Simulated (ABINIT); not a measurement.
# Quasiparticle gap of HCl (Imm2) in ABINIT, part 2 of 3

Wanted: ground state, empty states, screening and self-energy for HCl (Imm2).

ABINIT 10.8.3; LDA and many-body steps on it, plane waves. Known limits of the many-body steps: not at the basis limit; coarse k mesh.

So far. Step 2 (Ground state): The gap is direct, at Γ.

### 3. Bands along the symmetry lines

Level of this step: DFT, LDA, plane waves, norm-conserving pseudopotentials (ABINIT).

The cheap functional maps the bands first; the places of the edges decide which points the dearer methods must see.

Input file run.abi:

```
acell 3*1.0 Angstrom
rprim 
  -2.125369000000 2.874181000000 2.171904000000
  2.125369000000 -2.874181000000 2.171904000000
  2.125369000000 2.874181000000 -2.171904000000
ntypat 2
znucl 1 17
natom 2
typat 1 2
xred 
  0.686524000000 0.686524000000 0.000000000000
  0.981476000000 0.981476000000 0.000000000000
pp_dirpath "pseudos"
pseudos "H.upf, Cl.upf"
ecut 31
iscf -2
irdden 1
kptopt 0
nkpt 92
kpt 
  0.00000000 0.00000000 0.00000000
  0.06250000 -0.06250000 0.06250000
  0.12500000 -0.12500000 0.12500000
  0.18750000 -0.18750000 0.18750000
  0.25000000 -0.25000000 0.25000000
  0.31250000 -0.31250000 0.31250000
  0.37500000 -0.37500000 0.37500000
  0.43750000 -0.43750000 0.43750000
  0.50000000 -0.50000000 0.50000000
  0.48583797 -0.48583797 0.51416203
  0.47167594 -0.47167594 0.52832406
  0.45751391 -0.45751391 0.54248609
  0.44335188 -0.44335188 0.55664812
  0.42918985 -0.42918985 0.57081015
  0.41502782 -0.41502782 0.58497218
  0.40086579 -0.40086579 0.59913421
  0.38670376 -0.38670376 0.61329624
  -0.38670376 0.38670376 0.38670376
  -0.33836579 0.33836579 0.33836579
  -0.29002782 0.29002782 0.29002782
  -0.24168985 0.24168985 0.24168985
  -0.19335188 0.19335188 0.19335188
  -0.14501391 0.14501391 0.14501391
  -0.09667594 0.09667594 0.09667594
  -0.04833797 0.04833797 0.04833797
  0.00000000 0.00000000 0.00000000
  0.04909445 0.04909445 -0.04909445
  0.09818889 0.09818889 -0.09818889
  0.14728334 0.14728334 -0.14728334
  0.19637778 0.19637778 -0.19637778
  0.24547222 0.24547222 -0.24547222
  0.29456667 0.29456667 -0.29456667
  0.34366112 0.34366112 -0.34366112
  0.39275556 0.39275556 -0.39275556
  0.60724444 -0.39275556 0.39275556
  0.59383889 -0.40616112 0.40616112
  0.58043333 -0.41956667 0.41956667
  0.56702778 -0.43297222 0.43297222
  0.55362222 -0.44637778 0.44637778
  0.54021666 -0.45978334 0.45978334
  0.52681111 -0.47318889 0.47318889
  0.51340555 -0.48659444 0.48659444
  0.50000000 -0.50000000 0.50000000
  0.00000000 0.00000000 0.00000000
  0.00000000 0.06250000 0.00000000
  0.00000000 0.12500000 0.00000000
  0.00000000 0.18750000 0.00000000
  0.00000000 0.25000000 0.00000000
  0.00000000 0.31250000 0.00000000
  0.00000000 0.37500000 0.00000000
  0.00000000 0.43750000 0.00000000
  0.00000000 0.50000000 0.00000000
  0.03125000 0.46875000 0.03125000
  0.06250000 0.43750000 0.06250000
  0.09375000 0.40625000 0.09375000
  0.12500000 0.37500000 0.12500000
  0.15625000 0.34375000 0.15625000
  0.18750000 0.31250000 0.18750000
  0.21875000 0.28125000 0.21875000
  0.25000000 0.25000000 0.25000000
  0.28125000 0.21875000 0.21875000
  0.31250000 0.18750000 0.18750000
  0.34375000 0.15625000 0.15625000
  0.37500000 0.12500000 0.12500000
  0.40625000 0.09375000 0.09375000
  0.43750000 0.06250000 0.06250000
  0.46875000 0.03125000 0.03125000
  0.50000000 0.00000000 0.00000000
  0.43750000 0.00000000 0.00000000
  0.37500000 0.00000000 0.00000000
  0.31250000 0.00000000 0.00000000
  0.25000000 0.00000000 0.00000000
  0.18750000 0.00000000 0.00000000
  0.12500000 0.00000000 0.00000000
  0.06250000 0.00000000 0.00000000
  0.00000000 0.00000000 0.00000000
  0.00000000 0.00000000 0.06250000
  0.00000000 0.00000000 0.12500000
  0.00000000 0.00000000 0.18750000
  0.00000000 0.00000000 0.25000000
  0.00000000 0.00000000 0.31250000
  0.00000000 0.00000000 0.37500000
  0.00000000 0.00000000 0.43750000
  0.00000000 0.00000000 0.50000000
  0.03125000 0.03125000 0.46875000
  0.06250000 0.06250000 0.43750000
  0.09375000 0.09375000 0.40625000
  0.12500000 0.12500000 0.37500000
  0.15625000 0.15625000 0.34375000
  0.18750000 0.18750000 0.31250000
  0.21875000 0.21875000 0.28125000
  0.25000000 0.25000000 0.25000000
istwfk *1
nband 11
nbdbuf 2
tolwfr 1e-08
nstep 40
prtwf 0
prtvol 0
indata_prefix "in"
outdata_prefix "out"
tmpdata_prefix "tmp"
```

Started as:

```bash
$ OMP_NUM_THREADS=1 mpirun -n 8 abinit run.abi > log
```

Numbers of over 12 decimals in the logs are rounded to 6 here.

Output:

```text
.Version 10.8.3 of ABINIT. v10.8.2 released Aug 2026.

 Symmetries : space group Im m 2 (# 44); Bravais oI (body-center ortho.)
[... echo of the input left out ...]
== DATASET  1 ==================================================================
-   mpi_nproc: 8, omp_nthreads: 1 (-1 if OMP is not activated)

--- !DatasetInfo
iteration_state: {dtset: 1, }
dimensions: {natom: 2, nkpt: 92, mband: 11, nsppol: 1, nspinor: 1, nspden: 1, mpw: 2974, }
cutoff_energies: {ecut:  31.0, pawecutdg:  -1.0, }
electrons: {nelect:   8.00000000E+00, charge:   0.00000000E+00, occopt:   1.00000000E+00, tsmear:   1.00000000E-02, }

 Real(R)+Recip(G) space primitive vectors, cartesian coordinates (Bohr,Bohr^-1):
 R(1)= -4.0163653  5.4314149  4.1043037  G(1)=  0.0000000  0.0920570  0.1218233
 R(2)=  4.0163653 -5.4314149  4.1043037  G(2)=  0.1244907  0.0000000  0.1218233
 R(3)=  4.0163653  5.4314149 -4.1043037  G(3)=  0.1244907  0.0920570  0.0000000
 Unit cell volume ucvol=  3.5813410E+02 bohr^3
 Angles (23,13,12)=  1.18921441E+02  9.31896065E+01  1.17435492E+02 degrees

 getcut: wavevector=  0.0000  0.0000  0.0000  ngfft=  40  40  40
         ecut(hartree)=     31.000   => boxcut(ratio)=   2.01947

--- Pseudopotential description ------------------------------------------------
- H Generated using ONCVPSP code by D. R. Hamann
-  1.00000   1.00000  180309                  znucl, zion, pspdat
12 -1012 1 -1 1180                            pspcod,pspxc,lmax,lloc,mmax
     nproj     2     1     0
  pspatm : epsatm=    0.35439867
         --- l  ekb(1:nproj) -->
             0   -1.665338   -0.519510
             1   -0.275071
 pspatm: atomic psp has been read  and splines computed

- Cl Generated using ONCVPSP code by D. R. Hamann
- 17.00000   7.00000  180309                  znucl, zion, pspdat
12 -1012 2 -1 1016                            pspcod,pspxc,lmax,lloc,mmax
     nproj     2     2     2
  pspatm : epsatm=    8.88507506
         --- l  ekb(1:nproj) -->
             0    8.195043    0.715728
             1    3.854313    1.104197
[...]
pspatm: atomic psp has been read  and splines computed

--------------------------------------------------------------------------------

================================================================================
 prteigrs : about to open file out_EIG
 Non-SCF case, kpt    1 (  0.00000  0.00000  0.00000), residuals and eigenvalues=
  8.05E-09  2.20E-09  6.65E-09  2.01E-09  7.85E-09  1.99E-09  4.32E-09  5.83E-09
[...]
-6.5387E-01 -2.8836E-01 -1.5162E-01 -1.5128E-01  2.5265E-02  1.6353E-01
  2.7094E-01  3.0389E-01  3.3355E-01  3.7256E-01  4.0178E-01
 Non-SCF case, kpt    2 (  0.06250 -0.06250  0.06250), residuals and eigenvalues=
  2.19E-09  4.78E-09  4.32E-09  3.79E-09  3.51E-09  2.80E-09  6.41E-09  1.70E-09
[...]
-6.5361E-01 -2.8874E-01 -1.5377E-01 -1.5188E-01  2.8670E-02  1.6206E-01
[...]
5.97E-09  1.78E-09  1.63E-09  8.56E-09  7.33E-09  8.63E-09  9.05E-09  6.57E-09
[...]
-6.5288E-01 -2.8983E-01 -1.5939E-01 -1.5359E-01  3.7237E-02  1.5913E-01
  2.7752E-01  3.0730E-01  3.4130E-01  3.4148E-01  4.2212E-01
[...]
Non-SCF case, kpt   91 (  0.21875  0.21875  0.28125), residuals and eigenvalues=
[...]
-6.4694E-01 -3.1179E-01 -1.7746E-01 -1.6621E-01  1.6445E-01  1.7670E-01
  2.1848E-01  2.3809E-01  3.0505E-01  4.0751E-01  4.2815E-01
 Non-SCF case, kpt   92 (  0.25000  0.25000  0.25000), residuals and eigenvalues=
[...]
-6.4685E-01 -3.1251E-01 -1.7602E-01 -1.6751E-01  1.7389E-01  1.7539E-01
  2.1740E-01  2.3412E-01  3.0072E-01  4.0330E-01  4.2998E-01

--- !ResultsGS
iteration_state: {dtset: 1, }
comment   : Summary of ground state results
lattice_vectors:
- [ -4.0163653,   5.4314149,   4.1043037, ]
- [  4.0163653,  -5.4314149,   4.1043037, ]
- [  4.0163653,   5.4314149,  -4.1043037, ]
lattice_lengths: [   7.90422,    7.90422,    7.90422, ]
lattice_angles: [118.921,  93.190, 117.435, ] # degrees, (23, 13, 12)
lattice_volume:   3.5813410E+02
convergence: {deltae:  0.000E+00, res2:  0.000E+00, residm:  9.957E-09, diffor:  0.000E+00, }
etotal    :  -1.69982387E+01
entropy   :   0.00000000E+00
fermie    :  -1.51276788E-01
cartesian_stress_tensor: null
pressure_GPa: null
xred      :
- [  6.8652E-01,   6.8652E-01,   4.2883E-18,  H]
- [  9.8148E-01,   9.8148E-01,   3.5982E-17, Cl]
cartesian_forces: null
force_length_stats: {min: null, max: null, mean: null, }

 Integrated electronic density in atomic spheres:
 ------------------------------------------------
 Atom  Sphere_radius  Integrated_density
[...]
================================================================================

 ----iterations are completed or convergence reached----

 Mean square residual over all n,k,spin=   52.618E-10; max=  99.570E-10
 reduced coordinates (array xred) for    2 atoms
[...]
cartesian coordinates (angstrom) at end:
    1      0.000000    -0.000000     2.982128
    2      0.000000     0.000000     4.263343
 length scales=  1.889726125908  1.889726125908  1.889726125908 bohr
              =  1.000000000000  1.000000000000  1.000000000000 angstroms
 prteigrs : about to open file out_EIG
 Eigenvalues (hartree) for nkpt=  92  k points:
 kpt#   1, nband= 11, wtk=  1.00000, kpt=  0.0000  0.0000  0.0000 (reduced coord)
[...]
kpt#   2, nband= 11, wtk=  1.00000, kpt=  0.0625 -0.0625  0.0625 (reduced coord)
[...]
kpt#   3, nband= 11, wtk=  1.00000, kpt=  0.1250 -0.1250  0.1250 (reduced coord)
[...]
kpt#  91, nband= 11, wtk=  1.00000, kpt=  0.2188  0.2188  0.2813 (reduced coord)
  -0.64694   -0.31179   -0.17746   -0.16621    0.16445    0.17670    0.21848    0.23809
   0.30505    0.40751    0.42815
 kpt#  92, nband= 11, wtk=  1.00000, kpt=  0.2500  0.2500  0.2500 (reduced coord)
  -0.64685   -0.31251   -0.17602   -0.16751    0.17389    0.17539    0.21740    0.23412
   0.30072    0.40330    0.42998

== END DATASET(S) ==============================================================
================================================================================

 -outvars: echo values of variables after computation  --------
            nband          11
             nkpt          92
          spgroup          44
 [... the other variables as echoed above ...]

 Calculation completed.
```

It took 12 s on 8 MPI ranks of Arm Neoverse N1, shared host; peak memory 0.51 GiB.

This step gave:

- gap: 4.804 eV
- k of the valence top: 0, 0, 0
- k of the conduction bottom: 0, 0, 0
- least direct gap: 4.804 eV

The gap is 4.804 eV, as in the run before at this level.

The electronic bands at the labelled points (eV, zero at the top of the highest filled band; v1 is the highest filled band, c1 the lowest empty one):

```csv
point,v4,v3,v2,v1,c1,c2,c3,c4
Γ,-13.68,-3.73,-0.01,0.00,4.80,8.57,11.49,12.39
X,-13.49,-4.00,-1.01,-0.41,5.40,8.96,11.48,14.20
F0,-13.50,-3.95,-0.88,-0.61,5.57,9.39,11.11,12.81
jump to Σ0,-13.50,-3.95,-0.88,-0.61,5.57,9.39,11.11,12.81
Γ,-13.68,-3.73,-0.01,0.00,4.80,8.57,11.49,12.39
Λ0,-13.49,-4.20,-0.89,-0.35,6.25,9.27,10.94,12.17
jump to G0,-13.49,-4.20,-0.89,-0.35,6.25,9.27,10.94,12.17
X,-13.49,-4.00,-1.01,-0.41,5.40,8.96,11.48,14.20
jump to Γ,-13.68,-3.73,-0.01,0.00,4.80,8.57,11.49,12.39
R,-13.49,-4.40,-0.63,-0.38,7.96,8.99,9.35,11.09
W,-13.49,-4.39,-0.67,-0.44,8.85,8.89,10.03,10.49
S,-13.52,-4.47,-0.44,-0.15,8.08,8.72,10.24,11.18
Γ,-13.68,-3.73,-0.01,0.00,4.80,8.57,11.49,12.39
T,-13.55,-3.83,-1.12,-0.10,5.66,10.08,10.31,11.11
W,-13.49,-4.39,-0.67,-0.44,8.85,8.89,10.03,10.49
```

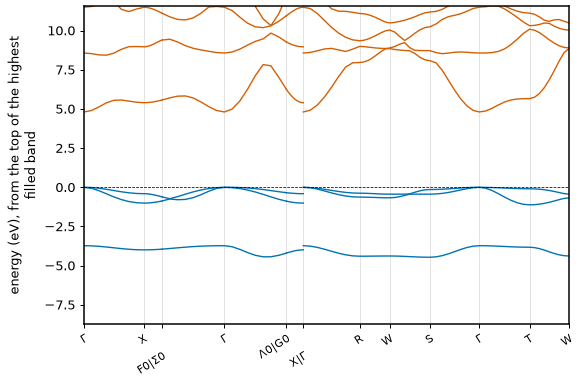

Electronic bands along the path; lines of filled and empty bands in two colours.

### 4. Empty states on the mesh, 4×4×4 mesh, 48 bands

The sums over transitions need many empty states on a uniform mesh; this step solves for them.

Input file run.abi:

```
acell 3*1.0 Angstrom
rprim 
  -2.125369000000 2.874181000000 2.171904000000
  2.125369000000 -2.874181000000 2.171904000000
  2.125369000000 2.874181000000 -2.171904000000
ntypat 2
znucl 1 17
natom 2
typat 1 2
xred 
  0.686524000000 0.686524000000 0.000000000000
  0.981476000000 0.981476000000 0.000000000000
pp_dirpath "pseudos"
pseudos "H.upf, Cl.upf"
ecut 31
ngkpt 4 4 4
nshiftk 1
shiftk 0 0 0
kptopt 1
chksymbreak 0
iscf -2
irdden 1
istwfk *1
nband 48
nbdbuf 4
tolwfr 1e-09
nstep 60
prtvol 0
indata_prefix "in"
outdata_prefix "out"
tmpdata_prefix "tmp"
```

Output:

```text
.Version 10.8.3 of ABINIT. v10.8.2 released Aug 2026.

 Symmetries : space group Im m 2 (# 44); Bravais oI (body-center ortho.)
[... echo of the input left out ...]
== DATASET  1 ==================================================================
-   mpi_nproc: 8, omp_nthreads: 1 (-1 if OMP is not activated)

--- !DatasetInfo
iteration_state: {dtset: 1, }
dimensions: {natom: 2, nkpt: 18, mband: 48, nsppol: 1, nspinor: 1, nspden: 1, mpw: 2970, }
cutoff_energies: {ecut:  31.0, pawecutdg:  -1.0, }
electrons: {nelect:   8.00000000E+00, charge:   0.00000000E+00, occopt:   1.00000000E+00, tsmear:   1.00000000E-02, }

 Real(R)+Recip(G) space primitive vectors, cartesian coordinates (Bohr,Bohr^-1):
 R(1)= -4.0163653  5.4314149  4.1043037  G(1)=  0.0000000  0.0920570  0.1218233
 R(2)=  4.0163653 -5.4314149  4.1043037  G(2)=  0.1244907  0.0000000  0.1218233
 R(3)=  4.0163653  5.4314149 -4.1043037  G(3)=  0.1244907  0.0920570  0.0000000
 Unit cell volume ucvol=  3.5813410E+02 bohr^3
 Angles (23,13,12)=  1.18921441E+02  9.31896065E+01  1.17435492E+02 degrees

 getcut: wavevector=  0.0000  0.0000  0.0000  ngfft=  40  40  40
         ecut(hartree)=     31.000   => boxcut(ratio)=   2.01947

--- Pseudopotential description ------------------------------------------------
- H Generated using ONCVPSP code by D. R. Hamann
-  1.00000   1.00000  180309                  znucl, zion, pspdat
12 -1012 1 -1 1180                            pspcod,pspxc,lmax,lloc,mmax
     nproj     2     1     0
  pspatm : epsatm=    0.35439867
         --- l  ekb(1:nproj) -->
             0   -1.665338   -0.519510
             1   -0.275071
 pspatm: atomic psp has been read  and splines computed

- Cl Generated using ONCVPSP code by D. R. Hamann
- 17.00000   7.00000  180309                  znucl, zion, pspdat
12 -1012 2 -1 1016                            pspcod,pspxc,lmax,lloc,mmax
     nproj     2     2     2
  pspatm : epsatm=    8.88507506
         --- l  ekb(1:nproj) -->
             0    8.195043    0.715728
             1    3.854313    1.104197
[...]
pspatm: atomic psp has been read  and splines computed

--------------------------------------------------------------------------------

================================================================================
 prteigrs : about to open file out_EIG
 Non-SCF case, kpt    1 (  0.00000  0.00000  0.00000), residuals and eigenvalues=
  7.10E-10  3.69E-10  2.07E-10  2.43E-10  7.07E-11  1.34E-10  9.46E-11  6.21E-10
  1.67E-10  1.23E-10  2.82E-11  1.62E-10  2.57E-11  3.64E-11  2.23E-11  9.03E-11
  3.91E-10  3.66E-10  7.11E-11  6.79E-11  6.72E-11  8.65E-11  1.62E-10  3.50E-10
[...]
-6.5387E-01 -2.8836E-01 -1.5162E-01 -1.5128E-01  2.5265E-02  1.6353E-01
  2.7094E-01  3.0389E-01  3.3355E-01  3.7256E-01  4.0178E-01  4.6251E-01
  4.9097E-01  5.2691E-01  5.5266E-01  6.6213E-01  6.9442E-01  7.7211E-01
[...]
1.4381E+00  1.4544E+00  1.4866E+00  1.4996E+00  1.5146E+00  1.5210E+00
  1.5485E+00  1.5823E+00  1.5831E+00  1.5957E+00  1.5963E+00  1.5987E+00
 prteigrs : prtvol=0 or 1, do not print more k-points.

--- !ResultsGS
iteration_state: {dtset: 1, }
comment   : Summary of ground state results
lattice_vectors:
- [ -4.0163653,   5.4314149,   4.1043037, ]
- [  4.0163653,  -5.4314149,   4.1043037, ]
- [  4.0163653,   5.4314149,  -4.1043037, ]
lattice_lengths: [   7.90422,    7.90422,    7.90422, ]
lattice_angles: [118.921,  93.190, 117.435, ] # degrees, (23, 13, 12)
lattice_volume:   3.5813410E+02
convergence: {deltae:  0.000E+00, res2:  0.000E+00, residm:  9.955E-10, diffor:  0.000E+00, }
etotal    :  -1.69982387E+01
entropy   :   0.00000000E+00
fermie    :  -1.51276788E-01
cartesian_stress_tensor: null
pressure_GPa: null
xred      :
- [  6.8652E-01,   6.8652E-01,   4.2883E-18,  H]
- [  9.8148E-01,   9.8148E-01,   3.5982E-17, Cl]
cartesian_forces: null
force_length_stats: {min: null, max: null, mean: null, }

 Integrated electronic density in atomic spheres:
 ------------------------------------------------
 Atom  Sphere_radius  Integrated_density
[...]
================================================================================

 ----iterations are completed or convergence reached----

 Mean square residual over all n,k,spin=   32.375E-11; max=  99.547E-11
 reduced coordinates (array xred) for    2 atoms
       0.686524000000      0.686524000000      0.000000000000
       0.981476000000      0.981476000000      0.000000000000

 cartesian coordinates (angstrom) at end:
    1      0.000000    -0.000000     2.982128
    2      0.000000     0.000000     4.263343
 length scales=  1.889726125908  1.889726125908  1.889726125908 bohr
              =  1.000000000000  1.000000000000  1.000000000000 angstroms
 prteigrs : about to open file out_EIG
 Eigenvalues (hartree) for nkpt=  18  k points:
 kpt#   1, nband= 48, wtk=  0.01563, kpt=  0.0000  0.0000  0.0000 (reduced coord)
[...]
1.31597    1.36088    1.39282    1.41766    1.43807    1.45440    1.48658    1.49959
   1.51462    1.52099    1.54846    1.58228    1.58312    1.59567    1.59635    1.59869
 prteigrs : prtvol=0 or 1, do not print more k-points.

== END DATASET(S) ==============================================================
================================================================================

 -outvars: echo values of variables after computation  --------
            nband          48
             nkpt          18
          spgroup          44
 [... the other variables as echoed above ...]

 Calculation completed.
```

It took 20 s on 8 MPI ranks; peak memory 0.5 GiB.

Numbers from this step:

* gap: 4.804 eV
* k of the valence top: 0, 0, 0
* k of the conduction bottom: 0, 0, 0
* least direct gap: 4.804 eV
* k points computed: 18
* lowest point of the top converged band, above the valence top: 46.61 eV

On this mesh the gap is 4.804 eV.

[end of part 2 of 3]

[Paths, hosts, dates, memory and timing lines, banners, echoed tables and standing remarks are left out of the program output.]

[Logs are printed without paths, hosts, clocks, repeated set-up lines and the standing remarks that a program may print on its own settings, such as how far it seeks lower states.]

[Runs of the session that timed out or met a known fault of the program may be left out.]

[Hosts, paths, dates, database ids (printed as entryN), source tags and the programs' standing remarks are cut or masked in the printed files.]

[G0W0 gaps are taken among the corrected bands and points alone; a level outside them can change the order at an edge.]

[Where the unnamed code stands beside ABINIT at settings called matched, ABINIT's density can come from a denser mesh and the files from another edition; pairs whose starting gaps differed by over 0.03 eV were left out, so agreement reads better than it is.]
